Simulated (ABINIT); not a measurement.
# AgBr (Bromargyrite): G0W0 with ABINIT, start to end, part 2 of 2

How does a plane-wave GW calculation on AgBr (Bromargyrite) run from the first input to the gap?

ABINIT 10.8.3; PBE and many-body steps on it, plane waves. Known limits of the many-body steps: not at the basis limit; d shell near the gap, gap tends to lie low; no spin-orbit coupling; coarse k mesh.

So far. Step 2 (Ground state): The gap is indirect, with the least direct gap 1.87 eV higher. Step 3 (Bands along the symmetry lines): The gap is 0.676 eV, as in the run before at this level.

### 4. Empty states on the mesh, 4×4×4 mesh, 99 bands

Level of this step: DFT, PBE, plane waves, norm-conserving pseudopotentials (ABINIT).

The sums over transitions need many empty states on a uniform mesh; this step solves for them.

Contents of run.abi:

```
acell 3*1.0 Angstrom
rprim 
  0.000000000000 2.887250000000 2.887250000000
  2.887250000000 0.000000000000 2.887250000000
  2.887250000000 2.887250000000 0.000000000000
ntypat 2
znucl 47 35
natom 2
typat 1 2
xred 
  0.000000000000 0.000000000000 0.000000000000
  0.500000000000 0.500000000000 0.500000000000
pp_dirpath "pseudos"
pseudos "Ag.upf, Br.upf"
ecut 37
ngkpt 4 4 4
nshiftk 1
shiftk 0 0 0
kptopt 1
chksymbreak 0
irdden 1
istwfk *1
nband 99
prtvol 0
optdriver 6
gwr_task "HDIAGO"
paral_kgb 0
occopt 1
indata_prefix "in"
outdata_prefix "out"
tmpdata_prefix "tmp"
```

Command:

```
OMP_NUM_THREADS=1 mpirun -n 4 abinit run.abi > log
```

Numbers of over 12 decimals in the logs are rounded to 6 here.

Log:

```text
[banner, memory and clock lines left out]
.Version 10.8.3 of ABINIT. v10.8.2 released Aug 2026.

 Symmetries : space group Fm -3 m (#225); Bravais cF (face-center cubic)
[... echo of the input left out ...]
== DATASET  1 ==================================================================
-   mpi_nproc: 4, omp_nthreads: 1 (-1 if OMP is not activated)

--- !DatasetInfo
iteration_state: {dtset: 1, }
dimensions: {natom: 2, nkpt: 8, mband: 99, nsppol: 1, nspinor: 1, nspden: 1, mpw: 3512, }
cutoff_energies: {ecut:  37.0, pawecutdg:  -1.0, }
electrons: {nelect:   2.60000000E+01, charge:   0.00000000E+00, occopt:   1.00000000E+00, tsmear:   1.00000000E-02, }

.Using double precision arithmetic; gwpc =  8

- Reading GS density from: in_DEN

--- Pseudopotential description ------------------------------------------------
- Ag Generated using ONCVPSP code by D. R. Hamann
- 47.00000  19.00000  171031                  znucl, zion, pspdat
12 -101130 2 -1 1538                          pspcod,pspxc,lmax,lloc,mmax
     nproj     2     2     2
  pspatm : epsatm=   27.55768671
         --- l  ekb(1:nproj) -->
             0    9.557566   -0.414742
             1    3.443234   -0.133519
             2   -1.597169   -0.391124
 pspatm: atomic psp has been read  and splines computed

- Br Generated using ONCVPSP code by D. R. Hamann
- 35.00000   7.00000  171031                  znucl, zion, pspdat
12 -101130 2 -1 1098                          pspcod,pspxc,lmax,lloc,mmax
     nproj     2     2     2
  pspatm : epsatm=   11.64859065
         --- l  ekb(1:nproj) -->
             0    8.455549    0.878460
             1    5.292495    0.880691
             2    2.589748    0.385882
 pspatm: atomic psp has been read  and splines computed

   1.01936321E+03                                ecore*ucvol(ha*bohr**3)

 Total charge density [el/Bohr^3]
)     Maximum=    2.1427E+00  at reduced coord.    0.0667    0.9111    0.9778
)     Minimum=    2.0579E-03  at reduced coord.    0.5111    0.4889    0.4889
   Integrated=    2.6000E+01

 === KS gaps after direct diagonalization ===
 Indirect band gap semiconductor
 Fundamental gap:     0.676 (eV)
   VBM:     4.662 (eV) at k: [ 5.0000E-01,  0.0000E+00,  0.0000E+00]
   CBM:     5.338 (eV) at k: [ 0.0000E+00,  0.0000E+00,  0.0000E+00]
 Direct gap:         2.544 (eV) at k: [ 0.0000E+00,  0.0000E+00,  0.0000E+00]

== END DATASET(S) ==============================================================

 -outvars: echo values of variables after computation  --------
           etotal      0.0000000000E+00
            nband          99
             nkpt           8
          spgroup         225
 [... the other variables as echoed above ...]

 Calculation completed.
```

Elapsed: 68 s, on 4 MPI ranks of Arm Neoverse V1, shared host; peak memory 2.8 GiB; 4.6 min of CPU time.

This step gave:

```yaml
gap: 0.6764 eV
k_of_the_valence_top: 0.5, 0, 0
k_of_the_conduction_bottom: 0, 0, 0
least_direct_gap: 2.544 eV
k_points_computed: 8
lowest_point_of_the_top_converged_band_above_the_valence_top: 72.4333 eV
```

On this mesh the gap is 0.676 eV.

### 5. Screening, 4×4×4 mesh, 91 bands, screening to 136.1 eV

The RPA dielectric matrix is built and inverted for each q.

This step: RPA screening on PBE, plane waves, norm-conserving pseudopotentials.

Changes to run.abi since step 4:

```diff
@@ -20,10 +20,11 @@
 chksymbreak 0
-irdden 1
 istwfk *1
-nband 99
-prtvol 0
-optdriver 6
-gwr_task "HDIAGO"
-paral_kgb 0
 occopt 1
+irdwfk 1
+optdriver 3
+nband 91
+ecuteps 5
+inclvkb 2
+awtr 1
+symchi 1
 indata_prefix "in"
```

Log:

```text
.Version 10.8.3 of ABINIT. v10.8.2 released Aug 2026.

 Symmetries : space group Fm -3 m (#225); Bravais cF (face-center cubic)
[... echo of the input left out ...]
== DATASET  1 ==================================================================
-   mpi_nproc: 4, omp_nthreads: 1 (-1 if OMP is not activated)

--- !DatasetInfo
iteration_state: {dtset: 1, }
dimensions: {natom: 2, nkpt: 8, mband: 91, nsppol: 1, nspinor: 1, nspden: 1, mpw: 3512, }
cutoff_energies: {ecut:  37.0, pawecutdg:  -1.0, }
electrons: {nelect:   2.60000000E+01, charge:   0.00000000E+00, occopt:   1.00000000E+00, tsmear:   1.00000000E-02, }

 SCREENING: Calculation of the susceptibility and dielectric matrices

 Based on a program developped by R.W. Godby, V. Olevano, G. Onida, and L. Reining.
 Incorporated in ABINIT by V. Olevano, G.-M. Rignanese, and M. Torrent.
.Using double precision arithmetic ; gwpc =  8

[... cell and pseudopotentials left out ...]
--------------------------------------------------------------------------------

 ==== K-mesh for the wavefunctions ====
 Number of points in the irreducible wedge :     8
[... list of points left out ...]
 Together with 48 symmetry operations and time-reversal symmetry
 yields    64 points in the full Brillouin Zone.

 ==== Q-mesh for the screening function ====
 Number of points in the irreducible wedge :     8
[... list of points left out ...]
 Together with 48 symmetry operations and time-reversal symmetry
 yields    64 points in the full Brillouin Zone.

 setmesh: FFT mesh size selected  =    30x   30x   30
          total number of points  =        27000

 vcoul_init : cutoff-mode = AUXILIARY_FUNCTION
 q-points for optical limit:   1
     1)      0.000010    0.000020    0.000030

- screening: taking advantage of time-reversal symmetry
- Maximum band index for partially occupied states nbvw = 13
- Remaining bands to be divided among processors   nbcw = 78
- Number of bands treated by each node ~19

 Number of electrons calculated from density =   26.0000; Expected =   26.0000
 average of density, n =  0.080038
 r_s =    1.4395
 omega_plasma =   27.2899 [eV]

 calculating chi0 at frequencies [eV] :
  1    0.000000E+00    0.000000E+00
  2    0.000000E+00    2.728993E+01

--------------------------------------------------------------------------------
  q-point number  1        q = ( 0.000000, 0.000000, 0.000000) [r.l.u.]
--------------------------------------------------------------------------------
[... chi0 elements left out ...]
 For q-point:  0.000010 0.000020 0.000030
  dielectric constant =   6.7310
  dielectric constant without local fields =   7.2662

  Average fulfillment of the sum rule on Im[epsilon] for q-point    1 :     62.69  [%]
[... wings left out ...]
  q-point number  2        q = ( 0.250000, 0.000000, 0.000000) [r.l.u.]
--------------------------------------------------------------------------------
[... chi0 elements left out ...]
  Average fulfillment of the sum rule on Im[epsilon] for q-point    2 :     76.87  [%]

 [... 6 further q-points ...]
```

Elapsed: 25 s, on 4 MPI ranks; peak memory 0.83 GiB; 99 s of CPU time.

Numbers from this step:

* ε∞ with local fields, on this mesh, along the program's q direction: 6.731
* the same without local fields: 7.266
* plasma frequency: 27.29 eV
* plane waves in the screening matrix: 169

Local fields lower ε∞ by 7 %. On a Γ-centred mesh this coarse the value itself is usually too large, while a short band sum pulls it down.

### 6. Self-energy, 4×4×4 mesh, 91 bands, screening to 136.1 eV

The self-energy is evaluated for the states that the input lists, and the levels follow from it, in one-shot runs by the linearised quasiparticle equation.

This step: G0W0 on PBE, plane waves, norm-conserving pseudopotentials.

Changes to run.abi since step 5:

```diff
@@ -23,8 +23,17 @@
 irdwfk 1
-optdriver 3
+optdriver 4
 nband 91
+gwcalctyp 0
+ecutsigx 37
+symsigma 1
+nkptgw 2
+kptgw 
+  0.5000000000 0.0000000000 0.0000000000
+  0.0000000000 0.0000000000 0.0000000000
+bdgw 
+  12 15
+  11 17
 ecuteps 5
-inclvkb 2
-awtr 1
-symchi 1
+irdscr 1
+ppmodel 1
 indata_prefix "in"
```

Log:

```text
.Version 10.8.3 of ABINIT. v10.8.2 released Aug 2026.

 Symmetries : space group Fm -3 m (#225); Bravais cF (face-center cubic)
[... echo of the input left out ...]
== DATASET  1 ==================================================================
-   mpi_nproc: 4, omp_nthreads: 1 (-1 if OMP is not activated)

--- !DatasetInfo
iteration_state: {dtset: 1, }
dimensions: {natom: 2, nkpt: 8, mband: 91, nsppol: 1, nspinor: 1, nspden: 1, mpw: 3512, }
cutoff_energies: {ecut:  37.0, pawecutdg:  -1.0, }
electrons: {nelect:   2.60000000E+01, charge:   0.00000000E+00, occopt:   1.00000000E+00, tsmear:   1.00000000E-02, }

 SIGMA: Calculation of the GW corrections

 Based on a program developped by R.W. Godby, V. Olevano, G. Onida, and L. Reining.
 Incorporated in ABINIT by V. Olevano, G.-M. Rignanese, and M. Torrent.
.Using double precision arithmetic ; gwpc =  8

[... cell and pseudopotentials left out ...]
--------------------------------------------------------------------------------

 ==== K-mesh for the wavefunctions ====
 Number of points in the irreducible wedge :     8
[... list of points left out ...]
 Together with 48 symmetry operations and time-reversal symmetry
 yields    64 points in the full Brillouin Zone.

 ==== Q-mesh for screening function ====
 Number of points in the irreducible wedge :     8
[... list of points left out ...]
 Together with 48 symmetry operations and time-reversal symmetry
 yields    64 points in the full Brillouin Zone.

 vcoul_init : cutoff-mode = AUXILIARY_FUNCTION
 q-points for optical limit:   1
     1)      0.000010    0.000020    0.000030
 setmesh: FFT mesh size selected  =    45x   45x   45
          total number of points  =        91125

 Number of electrons calculated from density =   26.0000; Expected =   26.0000
 average of density, n =  0.080038
 r_s =    1.4395
 omega_plasma =   27.2899 [eV]

 === KS Band Gaps ===
  >>>> For spin  1
   Minimum direct gap =   2.5442 [eV], located at k-point      :   0.0000  0.0000  0.0000
   Fundamental gap    =   0.6764 [eV], Top of valence bands at :   0.5000  0.0000  0.0000
                                       Bottom of conduction at :   0.0000  0.0000  0.0000
 SIGMA fundamental parameters:
 PLASMON POLE MODEL  1
 number of plane-waves for SigmaX                 3479
 number of plane-waves for SigmaC and W            169
 number of plane-waves for wavefunctions          3479
 number of bands                                    91
 number of independent spin polarizations            1
 number of spinorial components                      1
 number of k-points in IBZ                           8
 number of q-points in IBZ                           8
 number of symmetry operations                      48
 number of k-points in BZ                           64
 number of q-points in BZ                           64
 number of frequencies for dSigma/dE                 9
 frequency step for dSigma/dE [eV]                0.25
 number of omega for Sigma on real axis              0
 max omega for Sigma on real axis  [eV]           0.00
 zcut for avoiding poles [eV]                     0.10

 EPSILON^-1 parameters (SCR file):
 dimension of the eps^-1 matrix on file            169
 dimension of the eps^-1 matrix used               169
 number of plane-waves for wavefunctions          3479
 number of bands                                    91
 number of q-points in IBZ                           8
 number of frequencies                               2
 number of real frequencies                          1
 number of imag frequencies                          1

 matrix elements of self-energy operator (all in [eV])

 Perturbative Calculation

--- !SelfEnergy_ee
iteration_state: {dtset: 1, }
kpoint     : [   0.500,    0.000,    0.000, ]
spin       : 1
KS_gap     :    3.789
QP_gap     :    4.517
Delta_QP_KS:    0.728
data: !SigmaeeData |
     Band     E0 <VxcDFT>   SigX SigC(E0)      Z dSigC/dE  Sig(E)    E-E0       E
       12   4.662 -19.756 -24.013   3.549   0.798  -0.253 -20.321  -0.565   4.097
       13   4.662 -19.756 -24.013   3.549   0.798  -0.253 -20.321  -0.565   4.097
       14   8.451  -8.729  -4.696  -3.837   0.832  -0.202  -8.566   0.163   8.614
       15  11.151 -13.263  -7.266  -4.893   0.798  -0.253 -12.382   0.882  12.033

--- !SelfEnergy_ee
iteration_state: {dtset: 1, }
kpoint     : [   0.000,    0.000,    0.000, ]
spin       : 1
KS_gap     :    2.544
QP_gap     :    3.645
Delta_QP_KS:    1.101
data: !SigmaeeData |
     Band     E0 <VxcDFT>   SigX SigC(E0)      Z dSigC/dE  Sig(E)    E-E0       E
       11   2.794 -13.189 -16.662   2.531   0.797  -0.254 -13.940  -0.751   2.043
       12   2.794 -13.189 -16.662   2.531   0.797  -0.254 -13.940  -0.751   2.043
       13   2.794 -13.189 -16.662   2.531   0.797  -0.254 -13.940  -0.751   2.043
       14   5.338 -10.519  -6.429  -3.666   0.826  -0.211 -10.169   0.350   5.688
       15  14.594 -11.297  -6.448  -4.234   0.817  -0.224 -10.794   0.503  15.097
       16  14.594 -11.297  -6.448  -4.234   0.817  -0.224 -10.794   0.503  15.097
       17  14.594 -11.297  -6.448  -4.234   0.817  -0.224 -10.794   0.503  15.097

== END DATASET(S) ==============================================================
================================================================================

 -outvars: echo values of variables after computation  --------
           etotal      0.0000000000E+00
            nband          91
             nkpt           8
          spgroup         225
 [... the other variables as echoed above ...]

 Calculation completed.
```

The job ended after 7.3 s (4 MPI ranks; peak memory 0.81 GiB; 29 s of CPU time).

Numbers from this step:

* G0W0 gap on the points computed: 1.591 eV
* starting gap on the mesh: 0.6764 eV
* k of the valence top: 0.5, 0, 0
* k of the conduction bottom: 0, 0, 0
* Z at the valence top: 0.798
* Z at the conduction bottom: 0.826
* least direct G0W0 gap on the computed points: 3.645 eV

The gap on the mesh goes from 0.68 eV to 1.59 eV, a correction of +0.91 eV.

Limits: finite bands, cutoff and mesh; d shell near the gap, gap tends to lie low; no spin-orbit coupling; coarse k mesh. v1 is the top filled band, c1 the lowest empty one. Levels before and after the correction, in eV, zero at the valence-band top of each column:

```tsv
	conduction bottom	valence top
Kohn-Sham	0.68	0.00
G0W0	1.59	0.00
```

```tsv
	level	energy (eV)
Kohn-Sham	(0.5 0 0) v2-v1	0.000
Kohn-Sham	(0.5 0 0) c1	3.789
Kohn-Sham	(0.5 0 0) c2	6.489
Kohn-Sham	Γ v3-v1	-1.868
Kohn-Sham	Γ c1	0.676
Kohn-Sham	Γ c2-c4	9.932
G0W0	(0.5 0 0) v2-v1	0.000
G0W0	(0.5 0 0) c1	4.517
G0W0	(0.5 0 0) c2	7.936
G0W0	Γ v3-v1	-2.054
G0W0	Γ c1	1.591
G0W0	Γ c2-c4	11.000
```

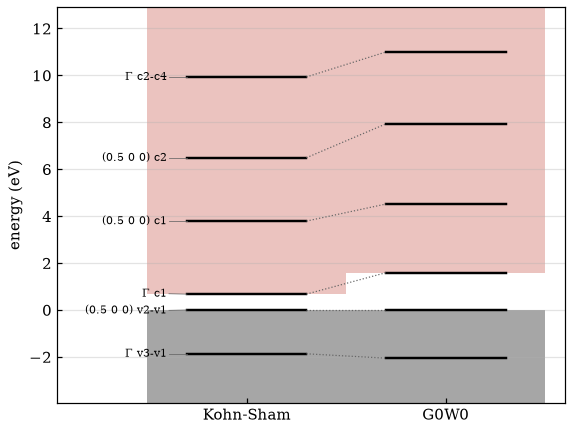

Levels before and after the correction. Shaded: valence and conduction bands.

### 7. Where the time went

Times are wall times on 4 MPI ranks of Arm Neoverse V1, shared host, good to a factor of about two.

```tsv
step	time	share	memory (GiB)
ground state	12 s	9 %	0.32
bands along the symmetry lines	18 s	14 %	0.31
empty states on the mesh	68 s	52 %	2.8
screening	25 s	19 %	0.83
self-energy	7.3 s	6 %	0.81
```

### 8. Outcome

```json
{
 "PBE gap": "0.68 eV, indirect",
 "G0W0 gap on the mesh": "1.59 eV",
 "GW settings": "4×4×4 mesh, 91 bands, screening to 136.1 eV, Godby-Needs plasmon pole",
 "known limits": "not at the basis limit; d shell near the gap, gap tends to lie low; no spin-orbit coupling; coarse k mesh"
}
```

What this shows: G0W0 moves the gap on the mesh from 0.68 eV to 1.59 eV (+0.91 eV), with Z of 0.80 and 0.83 at the edges. Local fields lower the RPA ε∞ on this mesh from 7.27 to 6.73; a Γ-centred mesh this coarse tends to raise both, most where the direct gap is narrow, while a short band sum lowers them. Only 2 of the mesh's irreducible points were corrected, so a valley elsewhere could overtake. The dearest step here is «empty states on the mesh». Bands and cutoff are finite, so the gap is not at the basis limit. The miss can reach some tenths of an eV and take either sign; the mesh is an error of its own. In the G0W0 run levels were corrected at 2 k points alone, so a gap called «on the mesh» is the least over those, and an edge elsewhere would be missed. The 4×4×4 mesh is coarse for this cell, which bears on the long-range parts of exchange and screening. A d shell, filled or nearly so, lies near the gap. One-shot GW converges very slowly in bands there, not always from below, and on a semilocal start the gap tends to come out low; starts rich in exact exchange can overshoot instead. The many-body steps are scalar-relativistic: spin-orbit coupling is not in them.

[Paths, hosts, dates, memory and timing lines, banners, echoed tables and standing remarks are left out of the program output.]

[Logs are printed without paths, hosts, clocks, repeated set-up lines and the standing remarks that a program may print on its own settings, such as how far it seeks lower states.]

[Runs of the session that timed out or met a known fault of the program may be left out.]

[Hosts, paths, dates, database ids (printed as entryN), source tags and the programs' standing remarks are cut or masked in the printed files.]

[G0W0 gaps are taken among the corrected bands and points alone; a level outside them can change the order at an edge.]

[Where the unnamed code stands beside ABINIT at settings called matched, ABINIT's density can come from a denser mesh and the files from another edition; pairs whose starting gaps differed by over 0.03 eV were left out, so agreement reads better than it is.]
